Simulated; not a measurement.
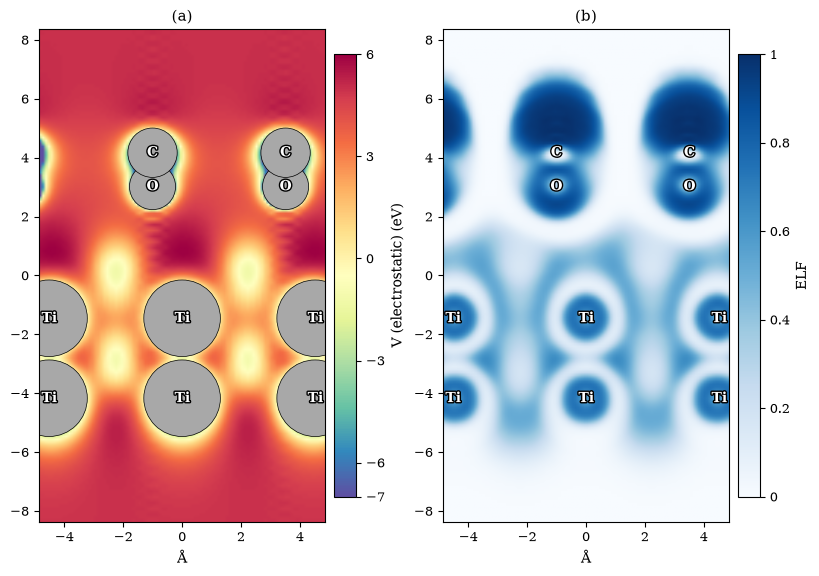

Ti6CO (slab). (a) electrostatic potential energy of an electron; (b) ELF on the (11̄0) plane of the calculation cell, a cut from vacuum to vacuum. Grey discs cover the atomic cores in the potential map.

A point of a scan over the structure, not its minimum; not relaxed (largest force 1.2 eV/Å); computed without spin polarisation; PAW files of the earlier set (soft_1).

Theory: DFT PBE+D3(BJ), scalar-relativistic, plane waves, PAW.

Core electrons are frozen (PAW), and the valence fields are smoothed inside the atomic spheres.

Input file:

```
crystal:
  lattice:
    - [4.5189557244, 0.0, 0.0]
    - [-2.2594778622, 3.9135304559, 0.0]
    - [0.0, 0.0, 22.8376940545]
  atoms:
    - { symbol: Ti, position: [0.6666666667, 0.3333333333, 0.1751490317] }
    - { symbol: Ti, position: [0.3333333333, 0.6666666667, 0.2155396233] }
    - { symbol: Ti, position: [0.0, 0.0, 0.255930215] }
    - { symbol: Ti, position: [0.6666666667, 0.3333333333, 0.2940630342] }
    - { symbol: Ti, position: [0.3333333333, 0.6666666667, 0.3250246441] }
    - { symbol: Ti, position: [0.0, 0.0, 0.3716528488] }
    - { symbol: O, position: [0.4444444444, 0.1111111111, 0.4898784452] }
    - { symbol: C, position: [0.4444444444, 0.1111111111, 0.5402337918] }
basis:
  ecutwfc: 420
kpoints:
  mp_grid: { grid: [6, 6, 1] }
hamiltonian:
  xc: pbe
  pseudopotentials: { kind: paw, paw: { folder: soft_1 } }
  dispersion: d3bj
scf:
  occupations: { method: gaussian, width: 0.1 }
output:
  forces: true
  eigenvalues: true
  write_density: true
  write_potential: true
  elf: true
  volumetric_format: npy
efield:
  axis: 3
  dipole_correction: true
  ramp_width: 0.04
```

Command:

```sh
dft run input.yaml --threads 1 --pin off --max-ram 3072MiB --backend cpu --events-out ev --progress --plain --runs-dir out
```

### Read the bonding off the picture.

- The section cuts through Ti, O and C sites.
- C–O (1.15 Å): the ELF peaks at about 0.85 between the atoms.
- Ti–Ti (2.72 Å): the ELF is about 0.20 at the midpoint: no shared electron pair shows on this line.
- The ELF also peaks beside O, away from the bonds: lone-pair regions.
- The features right at Ti lie inside the PAW spheres, where the map follows smoothed inner orbitals and isn't to be read closely.

Time and hardware: the PBE+D3(BJ) single point behind this (8 atoms in its input) took 37 s (wall time) on one thread of AMD EPYC 9R45 (Zen 5), with a peak memory of 0.71 GiB. The host was shared with other jobs. The program was a development build.
